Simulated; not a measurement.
# CNS (doublet): correlated methods under varied settings at a displaced geometry (v1)

What do other methods and options give for CNS (doublet) at this geometry, and how long do they take?

The runs use an electronic-structure code, Gaussian basis; the settings change from run to run.

15 further runs of the same task are left out: 3 that didn't finish, 12 set aside as unsound or not needed.

**1. The system**

The geometry is a PBE0/def2-TZVP stationary point (not a proven minimum) with its atoms shifted at random (size 0.040 Å).

3 atoms, charge 0, spin multiplicity 2.

Atoms are counted from 1 here; the program's logs count them from 0.

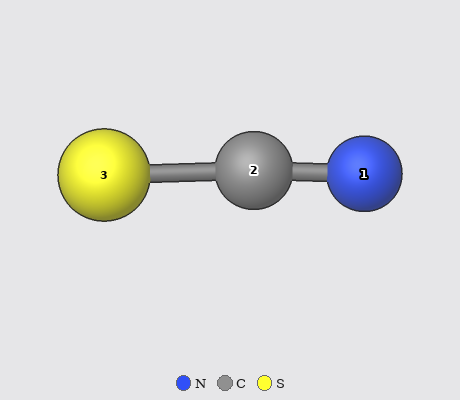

The structure; nitrogen blue, carbon grey, sulfur yellow; atoms are numbered from 1 in the order of the file.

**2. HF/cc-pVDZ**

in.yaml reads:

```yaml
crystal:
  periodic: [false, false, false]
  atoms:
    - {symbol: N, position_ang: [-0.015433, -0.009008, -1.301060]}
    - {symbol: C, position_ang: [-0.016266, -0.025151, -0.137613]}
    - {symbol: S, position_ang: [0.031698, 0.034159, 1.438673]}
basis:
  gaussian: {orbitals: cc-pVDZ, fitting: {mean_field: def2-universal-jkfit}}
magnetization: {spin_polarized: true, initial_magnetization: 1}
hamiltonian: {xc: hf}
output: {forces: true, orbitals: {seedname: orbitals}}
```

Started as:

```
> dft run in.yaml --threads 1 --pin off --events-out ev --progress --plain --max-ram 2393MiB
```

What it wrote:

```text
Functional definition: HF
  name "HF"
  cite "Fock, Z. Phys. 61, 126 (1930) doi:10.1007/BF01340294"
  parent pbe
  exchange = exact_x
  correlation = 0
280 factors; integrals over basis functions are off by at most 2.7e-2 eV
mean field evaluation 1: about -13325.7828 eV, gradient 2.1e1 eV
mean field evaluation 2: about -13326.8249 eV, gradient 1.9e1 eV
mean field evaluation 4: about -13328.5314 eV, gradient 1.3e0 eV
mean field evaluation 8: about -13328.5993 eV, gradient 2.2e-1 eV
mean field evaluation 16: about -13328.3660 eV, gradient 4.0e0 eV
mean field evaluation 32: about -13328.6031 eV, gradient 2.1e-3 eV
mean field evaluation 64: about -13328.6019 eV, gradient 5.6e-3 eV
mean field evaluation 96: about -13328.6019 eV, gradient 1.3e-2 eV
mean field -13328.60394960 eV, -489.8171606957 hartree, gradient 7.4e-6 eV, S^2 0.911245; 3 other end points of the search recorded, 0 dependent functions left out
the calculation of the forces begins
reference -13328.60394960 eV, -489.8171606957 hartree; 15, 14 occupied and 31, 32 virtual orbitals, 280 factors
Total energy: -13328.60394960 eV, -489.8171606957 hartree
Atom 0 at    -0.015433    -0.009008    -1.301060 Å, force    -0.060361    -0.088894    -0.860611 eV/Å
Atom 1 at    -0.016266    -0.025151    -0.137613 Å, force     0.022218     0.060499    -1.872047 eV/Å
Atom 2 at     0.031698     0.034159     1.438673 Å, force     0.038143     0.028395     2.732658 eV/Å
Dipole moment:     0.004332     0.000999     0.485730 e Å
```

Run time: 1.2 s. Hardware: 1 thread of Arm Neoverse V1, shared host.

From the report: ⟨S²⟩ of the determinant 0.911 (pure doublet: 0.75).

**3. BCCD/cc-pVDZ**

in.yaml reads:

```yaml
crystal:
  periodic: [false, false, false]
  atoms:
    - {symbol: N, position_ang: [-0.015433, -0.009008, -1.301060]}
    - {symbol: C, position_ang: [-0.016266, -0.025151, -0.137613]}
    - {symbol: S, position_ang: [0.031698, 0.034159, 1.438673]}
basis:
  gaussian: {orbitals: cc-pVDZ}
magnetization: {spin_polarized: true, initial_magnetization: 1}
hamiltonian: {xc: {name: PBE0}}
correlation: {method: bccd, electrons: outside_noble_gas, diis_vectors: 12}
scf: {lower_state_search: off}
```

Same command.

What it wrote, shortened:

```text
Functional definition: PBE0
  name "PBE0"
  cite "Adamo & Barone, J. Chem. Phys. 110, 6158 (1999) doi:10.1063/1.478522"
  cite "Perdew, Burke & Ernzerhof, Phys. Rev. Lett. 77, 3865 (1996) doi:10.1103/PhysRevLett.77.3865"
  parent pbe
[...]
463 factors; integrals over basis functions are off by at most 8.8e-4 eV
[...]
mean field -13353.82367030 eV, -490.7439683366 hartree, gradient 5.7e-6 eV, S^2 0.770204; 0 other end points of the search recorded, 0 dependent functions left out
7 core orbitals not correlated: weight in the atoms' cores, before any rotation towards them, 1.000 or more for the frozen orbitals, at most 0.000 for the correlated occupied ones
reference -13328.07428322 eV, -489.7976958150 hartree; 8, 7 occupied and 31, 32 virtual orbitals, 463 factors
second order -10.87698009 eV of doubles, -0.28915334 eV of singles
cycle   1  -10.69719158 eV  change    4.6e-1 eV  update   1.1e-1
[...]
cycle  13  -11.17894734 eV  change    3.7e-6 eV  update   5.5e-6
Total energy: -13339.25323056 eV, -490.2085145524 hartree
Checks for a lower state left out: stability, starts, cluster_reference, orbital_swaps, neighbouring_geometries, increment
```

It took 2.1 s on 1 thread of Arm Neoverse V1, shared host.

From the report: ⟨S²⟩ of the determinant 0.770 (pure doublet: 0.75); correlation -11.1789 eV; largest double amplitude 0.08.

**4. NEVPT2(1,6)/6-31G**

in.yaml reads:

```yaml
crystal:
  periodic: [false, false, false]
  atoms:
    - {symbol: N, position_ang: [-0.015433, -0.009008, -1.301060]}
    - {symbol: C, position_ang: [-0.016266, -0.025151, -0.137613]}
    - {symbol: S, position_ang: [0.031698, 0.034159, 1.438673]}
basis:
  gaussian: {orbitals: 6-31G}
magnetization: {spin_polarized: false, initial_magnetization: 1}
correlation: {method: sc_nevpt2, electrons: all, active_space: {window: {electrons: 1, orbitals: 6}, states: [{multiplicity: 2, weights: [1, 1]}], root: 0}}
scf: {lower_state_search: off}
```

Same command.

What it wrote, shortened:

```text
Functional definition: HF
  name "HF"
  cite "Fock, Z. Phys. 61, 126 (1930) doi:10.1007/BF01340294"
  parent pbe
[...]
657 factors; integrals over basis functions are off by at most 4.0e-8 eV
[...]
mean field -13325.29415325 eV, -489.6955279232 hartree, gradient 1.9e-6 eV, S^2 0.750000; 0 other end points of the search recorded, 0 dependent functions left out
reference -13325.29415325 eV, -489.6955279232 hartree; 15, 14 occupied and 16, 17 virtual orbitals, 657 factors
state -13324.81658714 eV, -489.6779776922 hartree
state -13317.55420211 eV, -489.4110899651 hartree
state -13324.81658714 eV, -489.6779776922 hartree; corrected -13331.74628417 eV, -489.9326393612 hartree
state -13317.55420211 eV, -489.4110899651 hartree; corrected -13323.56130789 eV, -489.6318470307 hartree
WARN: 4 active orbitals are nearly empty or full. The corrections depend on them more than the energy does, and are more stable in an active space without them
Total energy: -13331.74628417 eV, -489.9326393612 hartree
Checks for a lower state left out: stability, starts, cluster_reference, orbital_swaps, neighbouring_geometries, increment
```

Wall time 1.8 s (1 thread of Arm Neoverse V1, shared host).

From the report: 2 determinants; active occupations (of the averaged states) 0.50, 0.50, 0.00, 0.00, 0.00, 0.00. The report marks this result as in doubt.

**5. HF/6-31G***

in.yaml reads:

```yaml
crystal:
  periodic: [false, false, false]
  atoms:
    - {symbol: N, position_ang: [-0.015433, -0.009008, -1.301060]}
    - {symbol: C, position_ang: [-0.016266, -0.025151, -0.137613]}
    - {symbol: S, position_ang: [0.031698, 0.034159, 1.438673]}
basis:
  gaussian: {orbitals: "6-31G*"}
magnetization: {spin_polarized: false, initial_magnetization: 1}
hamiltonian: {xc: hf}
output: {orbitals: {seedname: orbitals}}
```

The command is unchanged.

What it wrote:

```text
Functional definition: HF
  name "HF"
  cite "Fock, Z. Phys. 61, 126 (1930) doi:10.1007/BF01340294"
  parent pbe
  exchange = exact_x
  correlation = 0
450 factors; integrals over basis functions are off by at most 7.6e-4 eV
mean field evaluation 1: about -13324.9227 eV, gradient 2.8e1 eV
mean field evaluation 2: about -13324.9706 eV, gradient 2.8e1 eV
mean field evaluation 4: about -13327.3271 eV, gradient 3.2e0 eV
mean field evaluation 8: about -13327.4459 eV, gradient 8.5e-1 eV
mean field evaluation 16: about -13327.4679 eV, gradient 1.6e-5 eV
mean field evaluation 32: about -13327.4670 eV, gradient 2.1e-2 eV
mean field evaluation 64: about -13327.4659 eV, gradient 1.1e-3 eV
mean field evaluation 96: about -13327.3253 eV, gradient 3.2e0 eV
mean field evaluation 128: about -13327.4521 eV, gradient 1.2e0 eV
mean field -13327.46788220 eV, -489.7754109888 hartree, gradient 3.0e-6 eV, S^2 0.750000; 4 other end points of the search recorded, 0 dependent functions left out
reference -13327.46788220 eV, -489.7754109888 hartree; 15, 14 occupied and 34, 35 virtual orbitals, 450 factors
Total energy: -13327.46788220 eV, -489.7754109888 hartree
```

Run time: 1.1 s. Hardware: 1 thread of Arm Neoverse V1, shared host.

**6. CCSD/STO-3G**

in.yaml, as its differences from that of step 5:

```diff
@@ -7,5 +7,6 @@
 basis:
-  gaussian: {orbitals: "6-31G*"}
+  gaussian: {orbitals: STO-3G}
 magnetization: {spin_polarized: false, initial_magnetization: 1}
-hamiltonian: {xc: hf}
-output: {orbitals: {seedname: orbitals}}
+hamiltonian: {xc: {name: PBE}}
+correlation: {method: ccsd, electrons: valence}
+scf: {omitted_lower_state_checks: [cluster_reference]}
```

Same command.

What it wrote, shortened:

```text
Functional definition: PBE
  name "PBE"
  cite "Perdew, Burke & Ernzerhof, Phys. Rev. Lett. 77, 3865 (1996) doi:10.1103/PhysRevLett.77.3865"
  parent pbe
[...]
230 factors; integrals over basis functions are off by at most 3.6e-5 eV
[...]
mean field -13199.82144561 eV, -485.0844909659 hartree, gradient 9.9e-10 eV, S^2 0.750000; 6 other end points of the search recorded, 0 dependent functions left out
7 core orbitals not correlated: weight in the atoms' cores, before any rotation towards them, 1.000 or more for the frozen orbitals, at most 0.000 for the correlated occupied ones
reference -13176.95585221 eV, -484.2441959072 hartree; 8, 7 occupied and 4, 5 virtual orbitals, 230 factors
second order -4.73946396 eV of doubles, -0.39596675 eV of singles
cycle   1  -4.89824077 eV  change    2.4e-1 eV  update   7.7e-2
[...]
cycle  11  -5.21869165 eV  change   -1.4e-6 eV  update   1.2e-5
WARN: the results are in doubt because among natural orbitals full CI differs from the method by -0.089 eV
Total energy: -13182.17454386 eV, -484.4359792880 hartree
In doubt: among natural orbitals full CI differs from the method by -0.089 eV
Checks for a lower state left out: cluster_reference
```

Run time: 6 s. Hardware: 1 thread of Arm Neoverse V1, shared host.

From the report: correlation -5.2187 eV; T1 0.032; largest double amplitude 0.10. The orbitals are Kohn-Sham ones, so correlation energy and T1 don't compare with those on Hartree-Fock orbitals. The program marks this result as in doubt; its last lines say why.

**7. HF/def2-mTZVP**

in.yaml reads:

```yaml
crystal:
  periodic: [false, false, false]
  atoms:
    - {symbol: N, position_ang: [-0.015433, -0.009008, -1.301060]}
    - {symbol: C, position_ang: [-0.016266, -0.025151, -0.137613]}
    - {symbol: S, position_ang: [0.031698, 0.034159, 1.438673]}
basis:
  gaussian: {orbitals: def2-mTZVP}
magnetization: {spin_polarized: true, initial_magnetization: 1}
hamiltonian: {xc: hf}
output: {orbitals: {seedname: orbitals}}
```

The command is unchanged.

What it wrote, shortened:

```text
Functional definition: HF
  name "HF"
  cite "Fock, Z. Phys. 61, 126 (1930) doi:10.1007/BF01340294"
  parent pbe
[...]
522 factors; integrals over basis functions are off by at most 9.5e-4 eV
[...]
mean field -13329.20754015 eV, -489.8393422393 hartree, gradient 8.1e-6 eV, S^2 0.915364; 4 other end points of the search recorded, 0 dependent functions left out
reference -13329.20754015 eV, -489.8393422393 hartree; 15, 14 occupied and 45, 46 virtual orbitals, 522 factors
Total energy: -13329.20754015 eV, -489.8393422393 hartree
```

Run time: 2.4 s. Hardware: 1 thread of Arm Neoverse V1, shared host.

From the report: ⟨S²⟩ of the determinant 0.915 (pure doublet: 0.75).

**8. The runs in one table**

Where basis and cores are those of an earlier UCCSDT(Q)/cc-pVDZ run (-13339.8841 eV), and the state is the same kind, the miss against it is given. † marks a result that the program doubts.

| level | correlated | functions | energy (eV) | from UCCSDT(Q) (meV) | time |
| --- | --- | --- | --- | --- | --- |
| HF/cc-pVDZ |  | 46 | -13328.6039 | 11280.2 | 1.2 s |
| BCCD/cc-pVDZ (on PBE0 orbitals) | outside noble gas | 46 | -13339.2532 | 630.9 | 2.1 s |
| NEVPT2(1,6)/6-31G (lowest root of an average) † | all | 31 | -13331.7463 |  | 1.8 s |
| HF/6-31G* |  | 49 | -13327.4679 |  | 1.1 s |
| CCSD/STO-3G (on PBE orbitals) † | valence | 19 | -13182.1745 |  | 6 s |
| HF/def2-mTZVP |  | 60 | -13329.2075 |  | 2.4 s |

**9. Outcome**

| quantity | value |
| --- | --- |
| runs | 6 |
| quickest | HF/6-31G*, 1.1 s |
| slowest | CCSD/STO-3G (on PBE orbitals) †, 6 s |

What this shows: Total energies in different bases, with other cores or another treatment of relativity can't be set against each other. CCSD/STO-3G (on PBE orbitals) † took 6 times as long as HF/6-31G*; the jobs differ in more than the method. Hartree-Fock, CASSCF and CASCI lack dynamic correlation by design. Cores frozen from Kohn-Sham orbitals shift the total energy.
